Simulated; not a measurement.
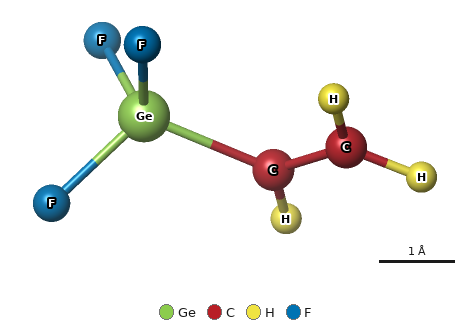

The input geometry (ball-and-stick view, seen at a tilt). Sticks mark near contacts. Bond lengths as drawn: C–C 1.34 Å, C–Ge 1.90 Å, C–H 1.09 Å and F–Ge 1.72 Å.

# C2H3F3Ge: single-point calculation

System: C2H3F3Ge (Ge(vinyl)F3).
Method: RKS B2PLYP (frozen core)/def2-TZVP.

The geometry comes from this level: PBE0-D4/def2-SVP.

### The input
```yaml
crystal:
  periodic: [false, false, false]
  atoms:
    - {symbol: Ge, position_ang: [-0.252913, 0.255771, -1.187140]}
    - {symbol: C, position_ang: [-0.422924, 0.130392, 0.704526]}
    - {symbol: C, position_ang: [0.557502, -0.430839, 1.416894]}
    - {symbol: H, position_ang: [-1.327231, 0.522400, 1.180428]}
    - {symbol: H, position_ang: [1.463168, -0.823174, 0.943981]}
    - {symbol: H, position_ang: [0.489903, -0.519058, 2.506192]}
    - {symbol: F, position_ang: [1.260477, -0.392985, -1.684139]}
    - {symbol: F, position_ang: [-0.316873, 1.855632, -1.807928]}
    - {symbol: F, position_ang: [-1.451130, -0.598149, -2.072802]}
basis:
  gaussian: {orbitals: def2-TZVP, initial_orbitals: start.molden}
hamiltonian: {xc: {name: B2PLYP}}
scf: {omitted_lower_state_checks: [starts]}
```

Machine: 4 threads of Intel Xeon @ 2.50GHz, 11 GiB of memory available, shared host.

Run as:
```bash
dft run in.yaml --threads 4 --pin off --events-out ev --progress --plain --max-ram 8704MiB
```

### Output
```
Functional definition: B2PLYP
  name "B2PLYP"
  cite "Grimme, J. Chem. Phys. 124, 034108 (2006) doi:10.1063/1.2148954"
  cite "Becke, Phys. Rev. A 38, 3098 (1988) doi:10.1103/PhysRevA.38.3098"
  cite "Lee, Yang & Parr, Phys. Rev. B 37, 785 (1988) doi:10.1103/PhysRevB.37.785"
  parameter a = 0.53
  parameter c = 0.27
  exchange = (1 - a)*b88_x + a*exact_x
  correlation = (1 - c)*lyp_c + c*(mp2_os + mp2_ss)
these checks for a lower state are left out or cut short: starts
1490 factors; integrals over basis functions are off by at most 1.3e-3 eV
mean field evaluation 1: about -66771.1410 eV, gradient 1.2e1 eV
mean field evaluation 2: about -66771.3093 eV, gradient 2.4e-1 eV
mean field evaluation 4: about -66771.4534 eV, gradient 1.1e-3 eV
mean field evaluation 8: about -66771.4534 eV, gradient 2.3e-6 eV
mean field -66771.45335788 eV, -2453.8056515853 hartree, gradient 2.3e-6 eV, S^2 0.000000; 0 other end points of the search recorded, 0 dependent functions left out
14 core orbitals not correlated: weight in the atoms' cores, before any rotation towards them, 1.000 or more for the frozen orbitals, at most 0.000 for the correlated occupied ones
reference -66771.45350259 eV, -2453.8056569035 hartree; 23, 23 occupied and 184, 184 virtual orbitals, 1490 factors
second order -42.65279312 eV of doubles, -0.00000000 eV of singles
Total energy: -66782.96975673 eV, -2454.2288714372 hartree
Checks for a lower state left out: starts
```

### Summary

| quantity | value |
| --- | --- |
| outcome | converged |
| total energy | −66782.9698 eV |
| mean-field energy | −66771.4535 eV |
| SCF solution under orbital rotations | stable |
| wall time | 5.5 s (CPU time 19 s) |
| peak memory | 0.58 GiB |
